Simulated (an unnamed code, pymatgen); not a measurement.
# Lattice constants of MnSi: measured and computed

Brownleeite (MnSi) in the cubic space group P2₁3, a = 4.556 Å, as measured (doi:10.1017/S0885715600017504). The cell and the atoms were relaxed at zero pressure with eight functionals in the unnamed code.

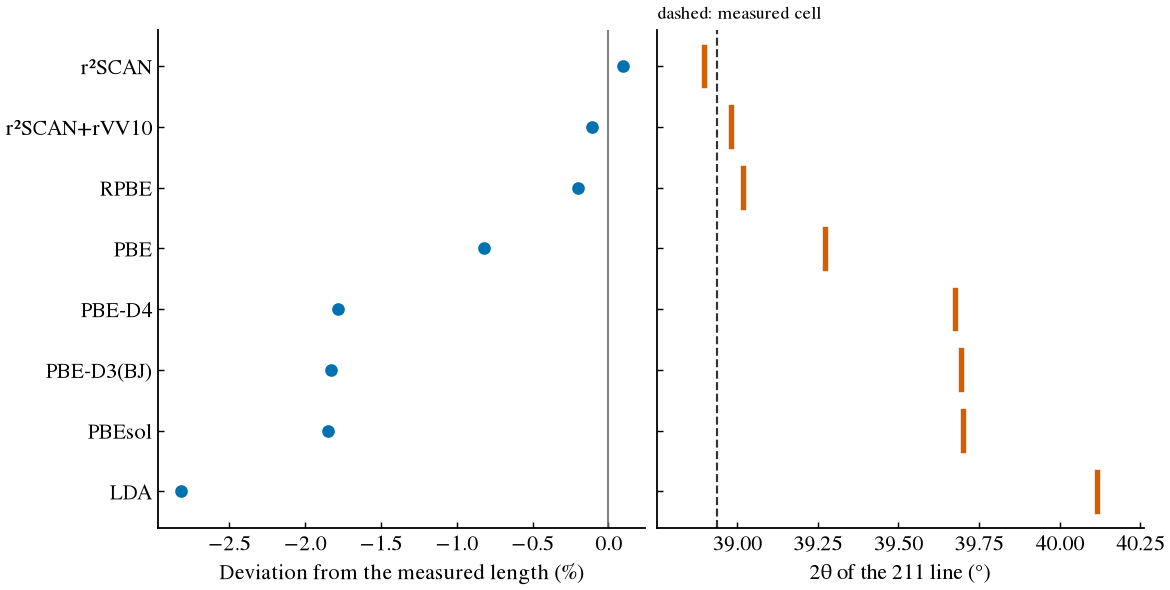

The volume deviates by −8.2 % with LDA, the smallest cell, to +0.3 % with r²SCAN, the largest. LDA, PBEsol and PBE follow in their usual order: LDA binds most strongly, PBE least. The dispersion correction in PBE-D3(BJ) makes the cell's volume 3.0 % smaller than with PBE alone. All calculations end in a ferromagnetic state. The spins were started parallel; another magnetic order, which wasn't tried, would change the cell. In a powder pattern that matters: with X-rays of 1.2398 Å the (211) line stands at 38.94° for the measured cell and between 38.90° and 40.12° for the computed ones, a smaller cell giving the larger angle. The computed cells leave out thermal expansion and zero-point motion, which usually make a real cell slightly larger; the temperature of the measurement isn't recorded.

| functional | a (Å) | volume (%) |
| --- | --- | --- |
| measured | 4.556 |  |
| LDA | 4.427 | −8.2 |
| PBEsol | 4.472 | −5.4 |
| PBE-D3(BJ) | 4.473 | −5.4 |
| PBE-D4 | 4.475 | −5.3 |
| PBE | 4.518 | −2.4 |
| RPBE | 4.547 | −0.6 |
| r²SCAN+rVV10 | 4.551 | −0.3 |
| r²SCAN | 4.560 | +0.3 |

Measured cost of the runs behind these results (MnSi), all on 4 threads of Arm Neoverse V1, shared host:

| program | run | level | atoms | k-mesh | cutoff | wall time |
| --- | --- | --- | --- | --- | --- | --- |
| pymatgen | X-ray powder pattern | – | – | – | – | 2.4 s |
| unnamed code | cell relaxation | PBE, spin-polarised | 8 | 7×7×7 | 420 eV | 46 s |
| unnamed code | cell relaxation | LDA, spin-polarised | 8 | 7×7×7 | 420 eV | 67 s |
| unnamed code | cell relaxation | PBEsol, spin-polarised | 8 | 7×7×7 | 420 eV | 59 s |
| unnamed code | cell relaxation | PBE-D3(BJ), spin-polarised | 8 | 7×7×7 | 420 eV | 59 s |
| unnamed code | cell relaxation | PBE-D4, spin-polarised | 8 | 7×7×7 | 420 eV | 58 s |
| unnamed code | cell relaxation | RPBE, spin-polarised | 8 | 7×7×7 | 420 eV | 40 s |
| unnamed code | cell relaxation | r2SCAN, spin-polarised | 8 | 7×7×7 | 500 eV | 98 s |
| unnamed code | cell relaxation | r2SCAN+rVV10, spin-polarised | 8 | 7×7×7 | 500 eV | 97 s |
